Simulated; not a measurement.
# GaSb: from ε₂ to the dielectric constant ε∞

GaSb, cubic, space group F4̄3m (No. 216); a = 6.118 Å. The run used r²SCAN, from independent transitions between the bands, on a mesh of 10 × 10 × 10 k-points with the bands interpolated in between, with Gaussian lines of 0.17 eV full width.

All transitions between bands add to the electrons' share of the dielectric constant, ε∞, each weighted by the inverse of its energy.

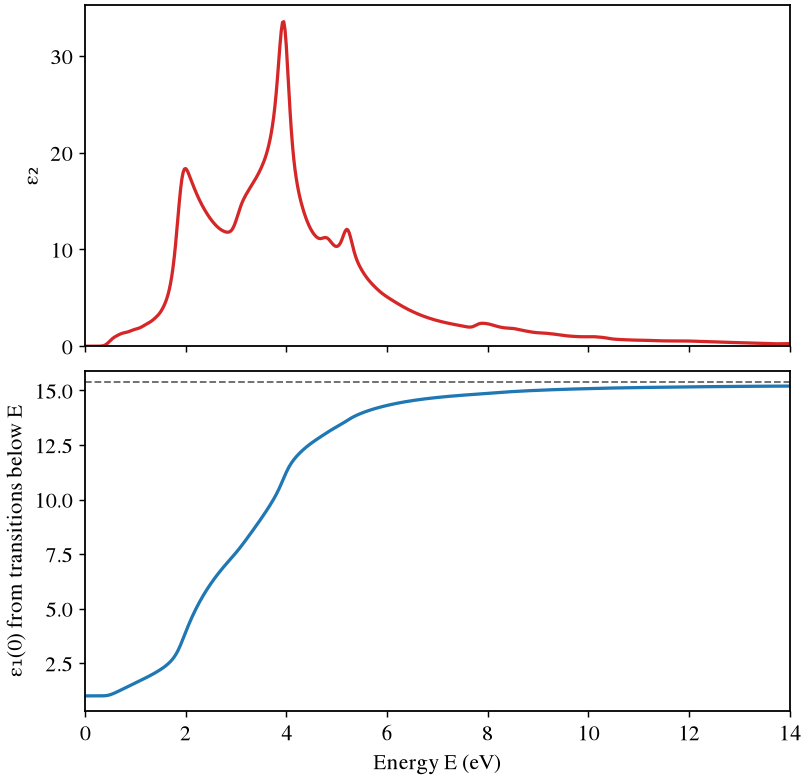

The lower curve adds up the transitions by ε₁(0) = 1 + (2/π) ∫ ε₂(E)/E dE, from zero to the energy on the axis. The dashed line marks where the run's own curve of ε₁ starts, 15.40. Half of what exceeds 1 is reached at 3.2 eV; transitions above 8 eV add 0.53. The integral ends at 15.20, so a small part comes from transitions beyond the plot. Weighted with E instead of 1/E, the same integral counts electrons: up to 14 eV it comes to 8.4 electrons for each GaSb.

Without local fields ε∞ as a rule comes out larger than with them. r²SCAN as a rule gives too small a gap, while the missing spin–orbit coupling, sizeable for Sb, as a rule widens it.

Values given without a source come from calculations.

The run (SCF, optical response and bands, r2SCAN, GaSb, 2 atoms, k-mesh 6×6×6, cutoff 500 eV, dense mesh 10×10×10) took 13 s on 4 threads of Intel Xeon Platinum 8488C (Sapphire Rapids), shared host.
